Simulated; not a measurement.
# SiC (P6_3mc): pressure against volume, fitted and tested on a withheld row

System: SiC (P6_3mc), 4 C and 4 Si in the cell. From the study “SiC (P6_3mc): zone-centre modes under pressure”.

Method: DFT LDA, scalar-relativistic, plane waves, PAW; PAW set soft_1. Settings shared by all rows: cutoff 420 eV, 9×9×4 k-mesh. The PAW files were made for PBE; the program adapts parts of them to the functional of the run, but their partial waves stay those of PBE, an approximation that was not tested in this session. Only the zone centre was solved, so an instability at another wavevector cannot show here.

Each row is one cell with its response, relaxed at fixed volume as far as symmetry leaves anything free; energies are extrapolated to zero smearing, and E0 is that at rest; the axis is the Cartesian z axis of the cell; shape and atoms are relaxed in each cell where symmetry leaves them free.

Computed values, one withheld:

```csv
volume (Å³/atom),pressure (GPa)
9.1249,29.72
9.3277,?
9.5305,16.07
9.7333,10.18
9.936,4.84
10.037,2.36
10.139,0.00
10.342,-4.39
10.544,-8.38
10.747,-11.99
```

Q: Fit the rows given and predict the pressure at volume = 9.3277 Å³/atom.

**Law.** The bulk modulus is B = −dP/d ln V, and it changes with volume, so the pressure is fitted as a parabola in u = ln(V/10.037). In symbols, P = c0 + c1 u + c2 u², with pressure in GPa.

**Fit.** Least squares on 9 rows gives c0 = 2.3527, c1 = -241.533 and c2 = 475.386.

```csv
volume (Å³/atom),u,computed,fit,computed − fit
9.1249,-0.095271,29.72,29.679,0.041
9.5305,-0.051781,16.07,16.134,-0.064
9.7333,-0.030725,10.18,10.223,-0.043
9.936,-0.010114,4.84,4.844,-0.004
10.037,0,2.36,2.353,0.007
10.139,0.010111,0.00,-0.041,0.041
10.342,0.029935,-4.39,-4.452,0.062
10.544,0.049279,-8.38,-8.395,0.015
10.747,0.068348,-11.99,-11.935,-0.055
```

At V = 10.037, where u = 0, the slope gives B = −dP/d ln V = 242 GPa. The fit crosses zero pressure at u = 0.00993, V = 10.14 Å³/atom.

**Prediction.** At volume = 9.3277 Å³/atom, u = -0.07329, so the law predicts 22.608 GPa. The computed value is 22.56 GPa, 0.048 below the prediction (0.2 % of it). The row lies between fitted rows, so this is an interpolation. The miss is about equal to the rms residual of the fit, 0.043.

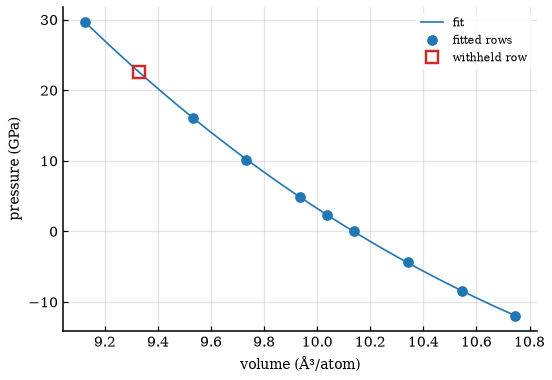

The rows, the fitted law and the withheld row.

Measured cost of this study's runs, whether or not they are used above (LDA, SiC, 8 atoms, k-mesh 9×9×4, cutoff 420 eV), all on 8 threads of Arm Neoverse V1, shared host:

| run | runs | wall time |
| --- | --- | --- |
| cell relaxation | 11 | 5 to 7 s each |
| DFPT phonons | 10 | 43 to 52 s each |

[Logs are printed without paths, hosts, clocks, repeated set-up lines and the standing remarks that a program may print on its own settings, such as how far it seeks lower states.]

[Hosts, paths, dates, database ids (printed as entryN), source tags and the programs' standing remarks are cut or masked in the printed files.]
